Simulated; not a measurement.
# Phonons of CsH under compression and expansion

CsH, cubic, space group Fm3̄m (No. 225); a = 6.254 Å. Phonons computed with PBEsol in the unnamed code at this volume V and at 0.97 and 1.03 V.

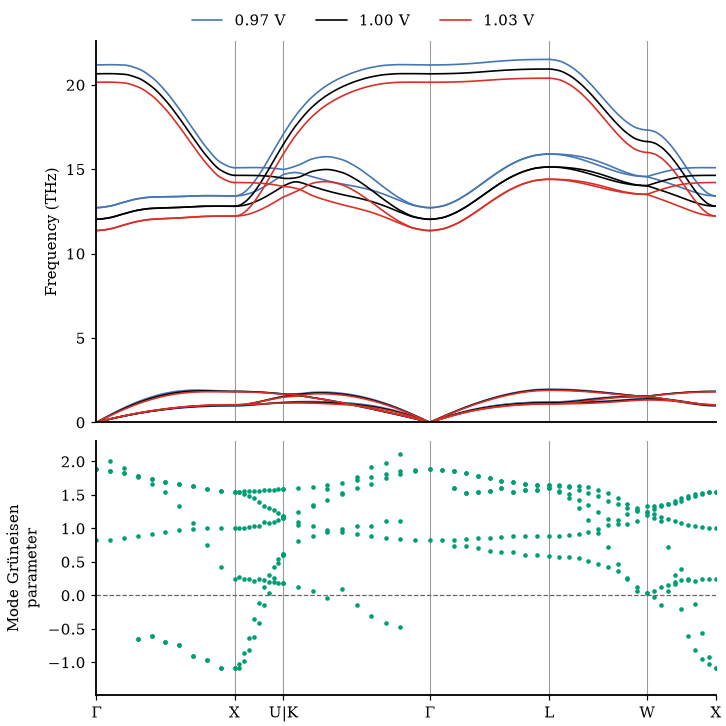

From 97 to 103 % of the volume the highest frequency goes from 21.51 THz to 20.39 THz. Not every branch softens on expansion: branch 2 at X hardens. The lower panel gives the mode Grüneisen parameters, −d ln ω / d ln V, one dot for each branch and wavevector. Their median on this path is 1.11. The lowest, −1.1, is negative: that mode hardens when the crystal expands.

Wall times in the study that this comes from, which may hold more runs than are used here (unnamed code, PBEsol, CsH, 2 atoms, cutoff 420 eV), all on 4 threads of Arm Neoverse V1, shared host:

| run | k-mesh | q-mesh | runs | wall time |
| --- | --- | --- | --- | --- |
| SCF | 6×6×6 | – | 1 | 0.48 s |
| cell relaxation | 8×8×8 | – | 2 | 1.9 to 2.1 s each |
| DFPT phonons and Raman tensors | 8×8×8 | – | 1 | 43 s |
| DFPT phonons | 8×8×8 | 4×4×4 | 3 | 57 to 64 s each |
| SCF | 8×8×8 | – | 2 | 0.55 to 0.6 s each |
